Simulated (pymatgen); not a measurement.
# LiCNS: X-ray and neutron lines compared

LiCNS in the orthorhombic space group Pnma; a = 12.343 Å, b = 3.859 Å and c = 5.345 Å (computed by DFT). Both patterns were computed from this one structure by kinematic theory, for Co Kα radiation (1.7903 Å) and neutrons of 1.622 Å (nuclear scattering alone). The axis d doesn’t depend on the wavelength, so lines of the same planes stand at the same place.

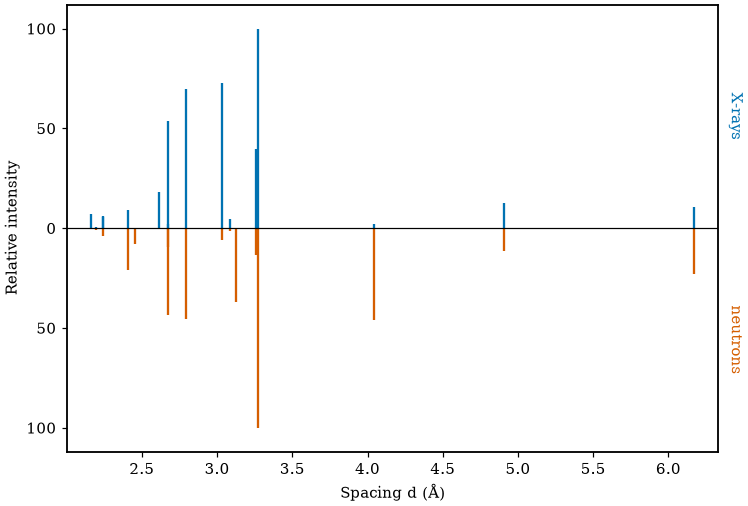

(210), at d = 3.272 Å, is the strongest line with both in the range shown. (201) goes from 2 % with X-rays to 46 % with neutrons. (111) goes from 73 % with X-rays to 6 % with neutrons. X-rays scatter from electrons, so S with 16 of them outweighs Li with 3, and the atoms' scattering falls off towards small d. Neutrons scatter from nuclei, without such a fall-off, and with scattering lengths that have nothing to do with the number of electrons: 2.8 fm for S, 9.4 fm for N, 6.6 fm for C and −1.9 fm for Li. The negative sign of Li means a phase opposite to that of the other nuclei. The X-ray pattern was computed with B factors of 0.7 to 1.0 Å², the neutron pattern with the atoms at rest. Both patterns are scaled to their strongest line in the range shown; lines under about 0.5 % are missing. The structure is taken as given: this run doesn't tell whether it is the form that the compound takes at room conditions.

Wall times of the underlying runs (pymatgen, LiCSN), all on 1 thread of Arm Neoverse V2, shared host:

| run | wall time |
| --- | --- |
| X-ray powder pattern | 1.2 s |
| neutron powder pattern | 1.2 s |
